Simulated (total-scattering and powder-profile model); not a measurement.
# The size of a Fe₁₁Mo₆C₅ particle from small-angle scattering

A sphere 2 nm across, with 392 atoms, was cut from crystalline Fe₁₁Mo₆C₅, and its scattering of X-rays was summed over all pairs of atoms. It lies in vacuum.

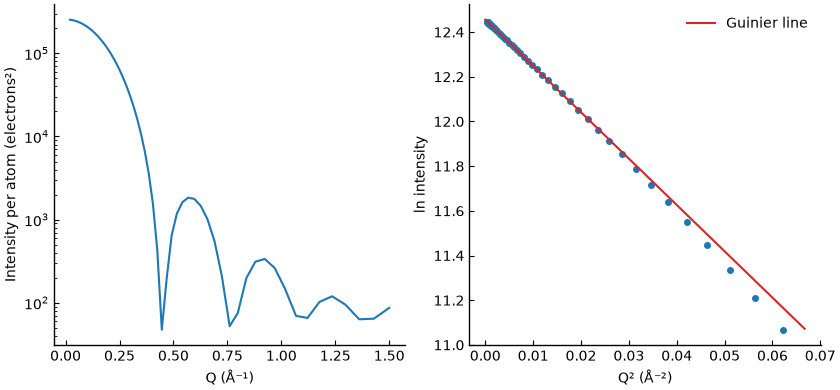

At small Q the intensity follows exp(−Q²R_g²/3). The slope of ln I against Q² is −20.7 Å², so R_g = √(3 × 20.7) = 7.9 Å; the atoms' positions give 7.7 Å. For a smooth sphere R_g = √(3/5) R, 7.7 Å for the radius of 10 Å. The first minimum, at 0.45 Å⁻¹, tells the size too: a sphere has it where QR = 4.49, so R = 10.0 Å. The structure is taken as given: this run doesn't tell whether it is the form that the compound takes at room conditions.

Unless a measurement is named, the values are calculated.
